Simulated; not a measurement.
A series of runs on CdF2 (Fm-3m).

It takes space group Fm-3m (No. 225, cubic). Conventional cell: a = 5.388 Å, b = 5.388 Å, c = 5.388 Å, α = 90.00°, β = 90.00°, γ = 90.00°. Nearest to Cd lie 8 F at 2.33 Å. Nearest to F lie 4 Cd at 2.33 Å. Farther neighbours and most contacts between anions are not listed.

```xyz
3
Lattice="0.0000 2.6940 2.6940 2.6940 0.0000 2.6940 2.6940 2.6940 0.0000" Properties=species:S:1:pos:R:3 pbc="T T T"
Cd    0.0000    0.0000    0.0000
F     1.3470    1.3470    1.3470
F     4.0410    4.0410    4.0410
```

The cell and positions come from the Crystallography Open Database and are kept as given unless a step says otherwise.

Gaps on one mesh (6×6×6 mesh, 163 empty bands, screening to 150 eV, PAW set soft_1 files) as the start is changed. Program: an electronic-structure code.

```tsv
run	U (eV)	start gap (eV)	G0W0 gap (eV)
PBE	0	3.118	5.385
PBE+U(Cd-d,4)	4	3.256	5.473
PBE+U(Cd-d,6)	6	3.298	5.522
```

**Question.** Fit the last column against U by a straight line and predict the withheld run, PBE+U(Cd-d,3) (U = 3). How good is the prediction?

Least squares: the means are x = 3.333 and y = 5.460 eV; Σ(x − x̄)(y − ȳ) = 0.4228 and Σ(x − x̄)² = 18.67, so the slope is 0.02265.

G0W0: 5.384 +0.0227 x eV, with an r.m.s. residual of 0.002 eV. It predicts 5.452 eV; the run gave 5.448 eV, a miss of −0.004 eV, 3 % of the range of the series. The prediction is good.

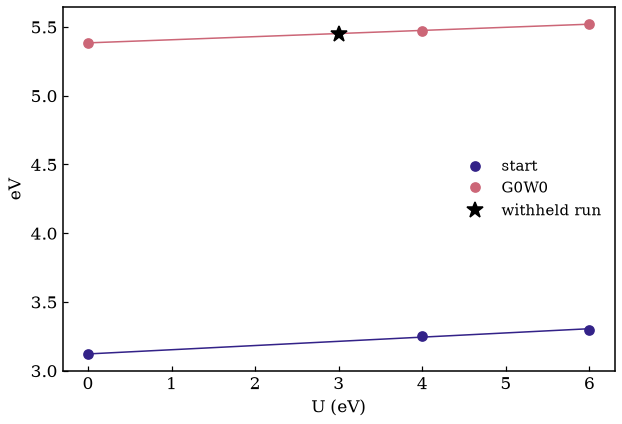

The fit and the withheld run.

The slopes are 0.031 (start) and 0.023 (G0W0) eV per unit.

Limits: not at the basis limit; d shell near the gap, gap tends to lie low; no spin-orbit coupling.

Measured cost of this study's runs, whether or not they are used above (G0W0, CdF2, 3 atoms, k-mesh 6×6×6, cutoff 420 eV, 163 empty bands, screening cutoff 150 eV, contour deformation), all on 1 × NVIDIA H100 80GB HBM3 (shared by up to 6 runs) with 2 threads of AMD EPYC 7R13 (Zen 3), shared host:

| level | runs | wall time |
| --- | --- | --- |
| PBE | 1 | 19 s |
| PBE+U | 3 | 17 to 23 s each |

[Paths, hosts, dates, memory and timing lines, banners, echoed tables and standing remarks are left out of the program output.]

[Logs are printed without paths, hosts, clocks, repeated set-up lines and the standing remarks that a program may print on its own settings, such as how far it seeks lower states.]

[Runs of the session that timed out or met a known fault of the program may be left out.]

[Cells called generated may have been cut or substituted from an entry of the Crystallography Open Database or the Materials Project.]

[Hosts, paths, dates, database ids (printed as entryN), source tags and the programs' standing remarks are cut or masked in the printed files.]
